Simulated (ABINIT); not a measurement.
**SnSe2 (P-3m1): a self-consistent loop beyond G0W0, cycle by cycle**

Aim: iterate the self-energy on SnSe2 (P-3m1) and follow the gap from cycle to cycle.

Method: LDA and many-body steps on it, plane waves, in ABINIT 10.8.3.

**The experiments to reproduce.**

- Gap 1.21 ± 0.04 eV: quasiparticle gap from STS band edges on large flat area; scanning tunneling spectroscopy, log dI/dV edge fit; 77.6 K; bulk crystal (n-type SnSe2 region of partially converted crystal) (“Lateral heterostructures formed by thermally converting n-type SnSe2 to p-type SnSe”, 2018, arxiv:1804.01202).

- Gap 1 eV: indirect gap from optical absorption (approximate); optical absorption; bulk crystal (quoted in “Lateral heterostructures formed by thermally converting n-type SnSe2 to p-type SnSe”, 2018, arxiv:1804.01202).

- Gap 1.207 eV: direct band-edge excitonic transition; piezoreflectance; 300 K; bulk crystal (CVT-grown single crystal) (“Temperature Dependent Excitonic Transition Energy and Enhanced Electron-Phonon Coupling in Layered Ternary SnS2-xSex Semiconductors with Fully Tunable Stoichiometry”, 2021, pmc:8069899).

## (1) The starting structure

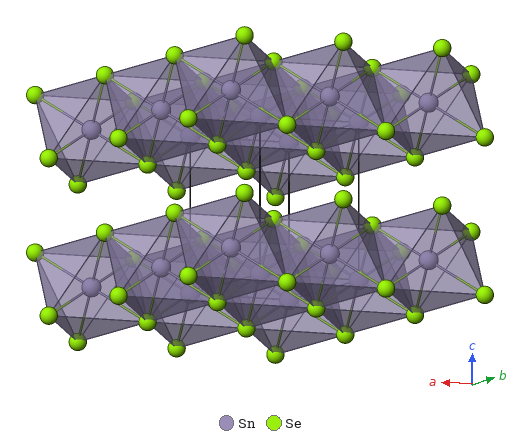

Start, viewed from a free direction; tin purple, selenium green. 2×2×1 cells are drawn. Some periodic images of atoms are drawn too.

The cell and positions come from the Crystallography Open Database and are kept as given unless a step says otherwise.

## (2) Empty states on the mesh, 3×3×2 mesh, 154 bands

This step: ABINIT 10.8.3; DFT, LDA, plane waves, norm-conserving pseudopotentials.

The sums over transitions need many empty states on a uniform mesh; this step solves for them.

Input file run.abi:

```
acell 3*1.0 Angstrom
rprim 
  3.810999999987 0.000000000003 0.000000000000
  -1.905499999996 3.300422813810 0.000000000000
  0.000000000000 0.000000000000 6.136000000000
ntypat 2
znucl 50 34
natom 3
typat 1 2 2
xred 
  0.000000000000 0.000000000000 0.000000000000
  0.333333333333 0.666666666667 0.249000000000
  0.666666666667 0.333333333333 0.751000000000
pp_dirpath "pseudos"
pseudos "Sn.upf, Se.upf"
ecut 48
ngkpt 3 3 2
nshiftk 1
shiftk 0 0 0
kptopt 1
chksymbreak 0
iscf -2
irdden 1
istwfk *1
nband 154
nbdbuf 14
tolwfr 1e-09
nstep 60
prtvol 0
indata_prefix "in"
outdata_prefix "out"
tmpdata_prefix "tmp"
```

Launch:

```
OMP_NUM_THREADS=1 mpirun -n 4 abinit run.abi > log
```

Numbers of over 12 decimals in the logs are rounded to 6 here.

The program printed:

```text
.Version 10.8.3 of ABINIT. v10.8.2 released Aug 2026.

 Symmetries : space group P-3 m 1 (#164); Bravais hP (primitive hexag.)
[... echo of the input left out ...]
== DATASET  1 ==================================================================
-   mpi_nproc: 4, omp_nthreads: 1 (-1 if OMP is not activated)

--- !DatasetInfo
iteration_state: {dtset: 1, }
dimensions: {natom: 3, nkpt: 6, mband: 154, nsppol: 1, nspinor: 1, nspden: 1, mpw: 8305, }
cutoff_energies: {ecut:  48.0, pawecutdg:  -1.0, }
[...]
2.47497    2.48370    2.48370    2.55493    2.55493    2.57158    2.58365    2.61286
   2.61286    2.62247    2.62247    2.63451    2.64420    2.64420    2.67117    2.67742
   2.71202    2.75977
 prteigrs : prtvol=0 or 1, do not print more k-points.

== END DATASET(S) ==============================================================
================================================================================

 -outvars: echo values of variables after computation  --------
            nband         154
             nkpt           6
          spgroup         164
 [... the other variables as echoed above ...]

 Calculation completed.
```

Elapsed: 68 s, on 4 MPI ranks of Arm Neoverse V2, shared host; peak memory 0.45 GiB; 4.5 min of CPU time.

This step gave:

```yaml
gap: 0.8757 eV
k_of_the_valence_top: 0, 0, 0
k_of_the_conduction_bottom: 0, 0, 0
least_direct_gap: 0.8757 eV
k_points_computed: 6
lowest_point_of_the_top_converged_band_above_the_valence_top: 60.4030 eV
```

On this mesh the gap is 0.876 eV.

The density comes from a self-consistent run that is not shown.

## (3) Screening, 3×3×2 mesh, 140 bands, screening to 106.1 eV

The RPA dielectric matrix is built and inverted for each q.

This step: RPA screening on LDA, plane waves, norm-conserving pseudopotentials.

Edit run.abi of step 2 so:

```diff
@@ -21,10 +21,11 @@
 chksymbreak 0
-iscf -2
-irdden 1
 istwfk *1
-nband 154
-nbdbuf 14
-tolwfr 1e-09
-nstep 60
-prtvol 0
+occopt 1
+irdwfk 1
+optdriver 3
+nband 140
+ecuteps 3.9
+inclvkb 2
+awtr 1
+symchi 1
 indata_prefix "in"
```

The program printed:

```text
.Version 10.8.3 of ABINIT. v10.8.2 released Aug 2026.

 Symmetries : space group P-3 m 1 (#164); Bravais hP (primitive hexag.)
[... echo of the input left out ...]
== DATASET  1 ==================================================================
-   mpi_nproc: 4, omp_nthreads: 1 (-1 if OMP is not activated)

--- !DatasetInfo
iteration_state: {dtset: 1, }
dimensions: {natom: 3, nkpt: 6, mband: 140, nsppol: 1, nspinor: 1, nspden: 1, mpw: 8305, }
cutoff_energies: {ecut:  48.0, pawecutdg:  -1.0, }
electrons: {nelect:   7.00000000E+01, charge:   0.00000000E+00, occopt:   1.00000000E+00, tsmear:   1.00000000E-02, }

 SCREENING: Calculation of the susceptibility and dielectric matrices

 Based on a program developped by R.W. Godby, V. Olevano, G. Onida, and L. Reining.
 Incorporated in ABINIT by V. Olevano, G.-M. Rignanese, and M. Torrent.
.Using double precision arithmetic ; gwpc =  8

[... cell and pseudopotentials left out ...]
--------------------------------------------------------------------------------

 ==== K-mesh for the wavefunctions ====
 Number of points in the irreducible wedge :     6
[... list of points left out ...]
 Together with 12 symmetry operations and time-reversal symmetry
 yields    18 points in the full Brillouin Zone.

 ==== Q-mesh for the screening function ====
 Number of points in the irreducible wedge :     6
[... list of points left out ...]
 Together with 12 symmetry operations and time-reversal symmetry
 yields    18 points in the full Brillouin Zone.

 setmesh: FFT mesh size selected  =    25x   25x   48
          total number of points  =        30000

 vcoul_init : cutoff-mode = AUXILIARY_FUNCTION
 q-points for optical limit:   1
     1)      0.000010    0.000020    0.000030

- screening: taking advantage of time-reversal symmetry
- Maximum band index for partially occupied states nbvw = 35
- Remaining bands to be divided among processors   nbcw = 105
- Number of bands treated by each node ~26

 Number of electrons calculated from density =   70.0000; Expected =   70.0000
 average of density, n =  0.134403
 r_s =    1.2111
 omega_plasma =   35.3638 [eV]

 calculating chi0 at frequencies [eV] :
  1    0.000000E+00    0.000000E+00
  2    0.000000E+00    3.536384E+01

--------------------------------------------------------------------------------
  q-point number  1        q = ( 0.000000, 0.000000, 0.000000) [r.l.u.]
--------------------------------------------------------------------------------
[... chi0 elements left out ...]
 For q-point:  0.000010 0.000020 0.000030
  dielectric constant =  25.7477
  dielectric constant without local fields =  29.2126

  Average fulfillment of the sum rule on Im[epsilon] for q-point    1 :     38.23  [%]
[... wings left out ...]
  q-point number  2        q = ( 0.333333, 0.000000, 0.000000) [r.l.u.]
--------------------------------------------------------------------------------
[... chi0 elements left out ...]
  Average fulfillment of the sum rule on Im[epsilon] for q-point    2 :     41.03  [%]

 [... 4 further q-points ...]
```

Run time: 45 s. Hardware: 4 MPI ranks; peak memory 1.3 GiB; 3 min of CPU time.

Numbers from this step:

```yaml
eps_infinity_with_local_fields_on_this_mesh_along_the_program_s_q_direction: 25.75
the_same_without_local_fields: 29.21
plasma_frequency: 35.36 eV
plane_waves_in_the_screening_matrix: 197
```

Local fields lower ε∞ by 12 %. On a Γ-centred mesh this coarse the value itself is usually too large, while a short band sum pulls it down.

## (4) G0W0

The self-energy is evaluated for the states that the input lists, and the levels follow from it, in one-shot runs by the linearised quasiparticle equation.

This step: G0W0 on LDA, plane waves, norm-conserving pseudopotentials.

Edit run.abi of step 3 so:

```diff
@@ -24,8 +24,17 @@
 irdwfk 1
-optdriver 3
+optdriver 4
 nband 140
+gwcalctyp 0
+ecutsigx 48
+symsigma 1
+nkptgw 2
+kptgw 
+  0.0000000000 0.0000000000 0.0000000000
+  0.0000000000 0.0000000000 0.5000000000
+bdgw 
+  33 37
+  34 37
 ecuteps 3.9
-inclvkb 2
-awtr 1
-symchi 1
+irdscr 1
+ppmodel 1
 indata_prefix "in"
```

The program printed:

```text
.Version 10.8.3 of ABINIT. v10.8.2 released Aug 2026.

 Symmetries : space group P-3 m 1 (#164); Bravais hP (primitive hexag.)
[... echo of the input left out ...]
== DATASET  1 ==================================================================
-   mpi_nproc: 4, omp_nthreads: 1 (-1 if OMP is not activated)

--- !DatasetInfo
iteration_state: {dtset: 1, }
dimensions: {natom: 3, nkpt: 6, mband: 140, nsppol: 1, nspinor: 1, nspden: 1, mpw: 8305, }
cutoff_energies: {ecut:  48.0, pawecutdg:  -1.0, }
electrons: {nelect:   7.00000000E+01, charge:   0.00000000E+00, occopt:   1.00000000E+00, tsmear:   1.00000000E-02, }

 SIGMA: Calculation of the GW corrections

 Based on a program developped by R.W. Godby, V. Olevano, G. Onida, and L. Reining.
 Incorporated in ABINIT by V. Olevano, G.-M. Rignanese, and M. Torrent.
.Using double precision arithmetic ; gwpc =  8

[... cell and pseudopotentials left out ...]
--------------------------------------------------------------------------------

 ==== K-mesh for the wavefunctions ====
 Number of points in the irreducible wedge :     6
[... list of points left out ...]
 Together with 12 symmetry operations and time-reversal symmetry
 yields    18 points in the full Brillouin Zone.

 ==== Q-mesh for screening function ====
 Number of points in the irreducible wedge :     6
[... list of points left out ...]
 Together with 12 symmetry operations and time-reversal symmetry
 yields    18 points in the full Brillouin Zone.

 vcoul_init : cutoff-mode = AUXILIARY_FUNCTION
 q-points for optical limit:   1
     1)      0.000010    0.000020    0.000030
 setmesh: FFT mesh size selected  =    40x   40x   75
          total number of points  =       120000

 Number of electrons calculated from density =   70.0000; Expected =   70.0000
 average of density, n =  0.134403
 r_s =    1.2111
 omega_plasma =   35.3638 [eV]

 === KS Band Gaps ===
  >>>> For spin  1
   Minimum direct gap =   0.8757 [eV], located at k-point      :   0.0000  0.0000  0.0000
   Fundamental gap    =   0.8757 [eV], Top of valence bands at :   0.0000  0.0000  0.0000
                                       Bottom of conduction at :   0.0000  0.0000  0.0000
 SIGMA fundamental parameters:
 PLASMON POLE MODEL  1
 number of plane-waves for SigmaX                 8305
 number of plane-waves for SigmaC and W            197
 number of plane-waves for wavefunctions          8305
 number of bands                                   140
 number of independent spin polarizations            1
 number of spinorial components                      1
 number of k-points in IBZ                           6
 number of q-points in IBZ                           6
 number of symmetry operations                      12
 number of k-points in BZ                           18
 number of q-points in BZ                           18
 number of frequencies for dSigma/dE                 9
 frequency step for dSigma/dE [eV]                0.25
 number of omega for Sigma on real axis              0
 max omega for Sigma on real axis  [eV]           0.00
 zcut for avoiding poles [eV]                     0.10

 EPSILON^-1 parameters (SCR file):
 dimension of the eps^-1 matrix on file            197
 dimension of the eps^-1 matrix used               197
 number of plane-waves for wavefunctions          8305
 number of bands                                   140
 number of q-points in IBZ                           6
 number of frequencies                               2
 number of real frequencies                          1
 number of imag frequencies                          1

 matrix elements of self-energy operator (all in [eV])

 Perturbative Calculation

--- !SelfEnergy_ee
iteration_state: {dtset: 1, }
kpoint     : [   0.000,    0.000,    0.000, ]
spin       : 1
KS_gap     :    0.876
QP_gap     :    1.543
Delta_QP_KS:    0.667
data: !SigmaeeData |
     Band     E0 <VxcDFT>   SigX SigC(E0)      Z dSigC/dE  Sig(E)    E-E0       E
       33   4.911 -15.017 -16.824   2.035   0.787  -0.270 -14.838   0.179   5.090
       34   4.911 -15.017 -16.824   2.035   0.787  -0.270 -14.838   0.179   5.090
       35   5.285 -15.102 -16.723   1.887   0.789  -0.267 -14.892   0.210   5.495
       36   6.161 -14.414 -10.110  -3.216   0.807  -0.239 -13.536   0.877   7.038
       37   8.096 -12.037  -7.116  -4.105   0.812  -0.232 -11.374   0.663   8.759

--- !SelfEnergy_ee
iteration_state: {dtset: 1, }
kpoint     : [   0.000,    0.000,    0.500, ]
spin       : 1
KS_gap     :    2.538
QP_gap     :    3.311
Delta_QP_KS:    0.773
data: !SigmaeeData |
     Band     E0 <VxcDFT>   SigX SigC(E0)      Z dSigC/dE  Sig(E)    E-E0       E
       34   5.067 -15.174 -16.929   2.002   0.788  -0.269 -14.980   0.195   5.262
       35   5.067 -15.174 -16.929   2.002   0.788  -0.269 -14.980   0.195   5.262
       36   7.605 -15.178 -10.540  -3.427   0.799  -0.251 -14.210   0.968   8.573
       37   8.046 -12.336  -7.409  -4.087   0.812  -0.231 -11.653   0.682   8.729

== END DATASET(S) ==============================================================
================================================================================

 -outvars: echo values of variables after computation  --------
           etotal      0.0000000000E+00
            nband         140
             nkpt           6
          spgroup         164
 [... the other variables as echoed above ...]

 Calculation completed.
```

Elapsed: 6.9 s, on 4 MPI ranks; peak memory 1.1 GiB; 27 s of CPU time.

Numbers from this step:

| Property | Result |
| --- | --- |
| G0W0 gap on the points computed | 1.543 eV |
| starting gap on the mesh | 0.8757 eV |
| k of the valence top | 0, 0, 0 |
| k of the conduction bottom | 0, 0, 0 |
| Z at the valence top | 0.789 |
| Z at the conduction bottom | 0.807 |
| least direct G0W0 gap on the computed points | 1.543 eV |

The gap on the mesh goes from 0.88 eV to 1.54 eV, a correction of +0.67 eV.

## (5) evGW0, cycle 1

This step: evGW0 on LDA, plane waves, norm-conserving pseudopotentials.

Edit run.abi of step 4 so:

```diff
@@ -26,12 +26,20 @@
 nband 140
-gwcalctyp 0
+gwcalctyp 10
 ecutsigx 48
 symsigma 1
-nkptgw 2
+nkptgw 6
 kptgw 
   0.0000000000 0.0000000000 0.0000000000
+  0.3333333333 0.0000000000 0.0000000000
+  0.3333333333 0.3333333333 0.0000000000
   0.0000000000 0.0000000000 0.5000000000
+  0.3333333333 0.0000000000 0.5000000000
+  0.3333333333 0.3333333333 0.5000000000
 bdgw 
-  33 37
-  34 37
+  30 39
+  30 39
+  30 39
+  30 39
+  30 39
+  30 39
 ecuteps 3.9
```

The program printed:

```text
.Version 10.8.3 of ABINIT. v10.8.2 released Aug 2026.

 Symmetries : space group P-3 m 1 (#164); Bravais hP (primitive hexag.)
[... echo of the input left out ...]
== DATASET  1 ==================================================================
-   mpi_nproc: 4, omp_nthreads: 1 (-1 if OMP is not activated)

--- !DatasetInfo
iteration_state: {dtset: 1, }
dimensions: {natom: 3, nkpt: 6, mband: 140, nsppol: 1, nspinor: 1, nspden: 1, mpw: 8305, }
cutoff_energies: {ecut:  48.0, pawecutdg:  -1.0, }
electrons: {nelect:   7.00000000E+01, charge:   0.00000000E+00, occopt:   1.00000000E+00, tsmear:   1.00000000E-02, }

 SIGMA: Calculation of the GW corrections

 Based on a program developped by R.W. Godby, V. Olevano, G. Onida, and L. Reining.
 Incorporated in ABINIT by V. Olevano, G.-M. Rignanese, and M. Torrent.
.Using double precision arithmetic ; gwpc =  8

[... cell and pseudopotentials left out ...]
--------------------------------------------------------------------------------

 ==== K-mesh for the wavefunctions ====
 Number of points in the irreducible wedge :     6
[... list of points left out ...]
 Together with 12 symmetry operations and time-reversal symmetry
 yields    18 points in the full Brillouin Zone.

 ==== Q-mesh for screening function ====
 Number of points in the irreducible wedge :     6
[... list of points left out ...]
 Together with 12 symmetry operations and time-reversal symmetry
 yields    18 points in the full Brillouin Zone.

 vcoul_init : cutoff-mode = AUXILIARY_FUNCTION
 q-points for optical limit:   1
     1)      0.000010    0.000020    0.000030
 setmesh: FFT mesh size selected  =    40x   40x   75
          total number of points  =       120000

 Number of electrons calculated from density =   70.0000; Expected =   70.0000
[...]
KS_gap     :    1.687
QP_gap     :    2.289
Delta_QP_KS:    0.602
data: !SigmaeeData |
     Band     E_DFT   <VxcDFT>   E(N-1)  <Hhartree>   SigX  SigC[E(N-1)]    Z     dSigC/dE  Sig[E(N)]  DeltaE  E(N)_pert E(N)_diago
[...]
--- !SelfEnergy_ee
iteration_state: {dtset: 1, }
kpoint     : [   0.333,    0.333,    0.500, ]
spin       : 1
KS_gap     :    2.807
QP_gap     :    3.620
Delta_QP_KS:    0.813
data: !SigmaeeData |
     Band     E_DFT   <VxcDFT>   E(N-1)  <Hhartree>   SigX  SigC[E(N-1)]    Z     dSigC/dE  Sig[E(N)]  DeltaE  E(N)_pert E(N)_diago
[...]
38     9.896   -11.821     9.896    21.717    -6.960    -4.089     0.810    -0.234   -11.195     0.626    10.522    10.669
       39    11.389   -11.961    11.389    23.350    -6.538    -4.562     0.800    -0.250   -11.273     0.688    12.077    12.250

 New Fermi energy :        2.351878E-01 Ha ,    6.399787E+00 eV

 === QP Band Gaps ===
  >>>> For spin  1
   Minimum direct gap =   1.6969 [eV], located at k-point      :   0.0000  0.0000  0.0000
   Fundamental gap    =   1.6969 [eV], Top of valence bands at :   0.0000  0.0000  0.0000
                                       Bottom of conduction at :   0.0000  0.0000  0.0000

 writing QP data on file : out_QPS

 Convergence of QP corrections
 >>>>> For spin  1 <<<<<
.  kptgw no:  1; Maximum DeltaE = (   0.000   0.000) for band index:  7
.  kptgw no:  2; Maximum DeltaE = (   0.000   0.000) for band index:  9
.  kptgw no:  3; Maximum DeltaE = (   0.021   0.000) for band index: 10
.  kptgw no:  4; Maximum DeltaE = (   0.663   0.000) for band index:  7
.  kptgw no:  5; Maximum DeltaE = (   0.022   0.001) for band index: 10
.  kptgw no:  6; Maximum DeltaE = (   0.981  -0.001) for band index:  7

== END DATASET(S) ==============================================================
================================================================================

 -outvars: echo values of variables after computation  --------
           etotal      0.0000000000E+00
            nband         140
             nkpt           6
          spgroup         164
 [... the other variables as echoed above ...]

 Calculation completed.
```

Elapsed: 42 s, on 4 MPI ranks; peak memory 1.6 GiB.

This step gave:

* quasiparticle gap on the mesh: 1.697 eV
* gap of the density functional on the mesh: 0.8757 eV
* k of the valence top: 0, 0, 0
* k of the conduction bottom: 0, 0, 0
* Z at the valence top: 0.789
* Z at the conduction bottom: 0.807
* least direct quasiparticle gap on the computed points: 1.697 eV

Against G0W0 in ABINIT (3×3×2 mesh, 140 bands, screening to 106.1 eV, Godby-Needs plasmon pole), the gap moves by +0.154 eV. This first cycle still uses the starting levels; it takes the full correction, at all points of the mesh, and its linearised value is 1.543 eV.

## (6) evGW0, cycle 2

The corrected levels of the last cycle go back in.

Edit run.abi of step 5 so:

```diff
@@ -47,2 +47,3 @@
 ppmodel 1
+irdqps 1
 indata_prefix "in"
```

The program printed:

```text
.Version 10.8.3 of ABINIT. v10.8.2 released Aug 2026.

 Symmetries : space group P-3 m 1 (#164); Bravais hP (primitive hexag.)
[... echo of the input left out ...]
== DATASET  1 ==================================================================
-   mpi_nproc: 4, omp_nthreads: 1 (-1 if OMP is not activated)

--- !DatasetInfo
iteration_state: {dtset: 1, }
dimensions: {natom: 3, nkpt: 6, mband: 140, nsppol: 1, nspinor: 1, nspden: 1, mpw: 8305, }
cutoff_energies: {ecut:  48.0, pawecutdg:  -1.0, }
[...]
.  kptgw no:  4; Maximum DeltaE = (  -0.060  -0.000) for band index:  7
.  kptgw no:  5; Maximum DeltaE = (  -0.017   0.030) for band index: 10
.  kptgw no:  6; Maximum DeltaE = (  -0.123  -0.002) for band index:  7

== END DATASET(S) ==============================================================
================================================================================

 -outvars: echo values of variables after computation  --------
           etotal      0.0000000000E+00
            nband         140
             nkpt           6
          spgroup         164
 [... the other variables as echoed above ...]

 Calculation completed.
```

It took 42 s on 4 MPI ranks; peak memory 1.6 GiB.

Numbers from this step:

- quasiparticle gap on the mesh: 1.594 eV
- gap of the density functional on the mesh: 0.8757 eV
- k of the valence top: 0, 0, 0
- k of the conduction bottom: 0, 0, 0
- least direct quasiparticle gap on the computed points: 1.594 eV

Against the cycle before, the gap moves by −0.103 eV.

[end of part 1 of 3]

[Paths, hosts, dates, memory and timing lines, banners, echoed tables and standing remarks are left out of the program output.]

[Logs are printed without paths, hosts, clocks, repeated set-up lines and the standing remarks that a program may print on its own settings, such as how far it seeks lower states.]

[Runs of the session that timed out or met a known fault of the program may be left out.]

[Hosts, paths, dates, database ids (printed as entryN), source tags and the programs' standing remarks are cut or masked in the printed files.]

[G0W0 gaps are taken among the corrected bands and points alone; a level outside them can change the order at an edge.]

[Where the unnamed code stands beside ABINIT at settings called matched, ABINIT's density can come from a denser mesh and the files from another edition; pairs whose starting gaps differed by over 0.03 eV were left out, so agreement reads better than it is.]
